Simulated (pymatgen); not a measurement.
# One pattern, four candidates

The powder pattern below belongs to one of these crystals of the rock salt type: LiF (a = 4.03 Å), PbS (a = 5.94 Å), NiO (a = 4.18 Å) or KBr (a = 6.60 Å). It was simulated for Mo Kα₁ radiation (0.7093 Å). Which one?

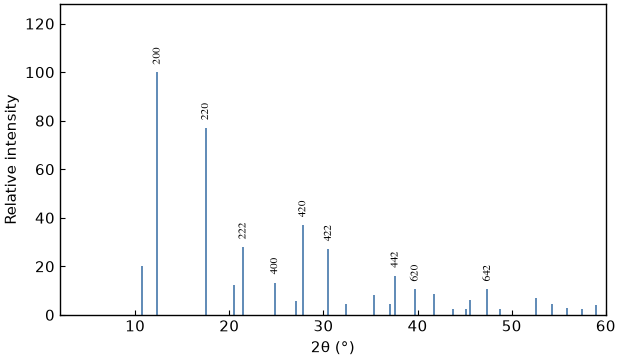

**Answer.** (420) stands at 2θ = 27.81°, so d = 0.7093 / (2 sin 13.905°) = 1.476 Å and a = d√20 = 6.60 Å. That is KBr.

Cost of the run (pymatgen, X-ray powder pattern, KBr): 2.6 s of wall time on 1 thread of Arm Neoverse N1, shared host.
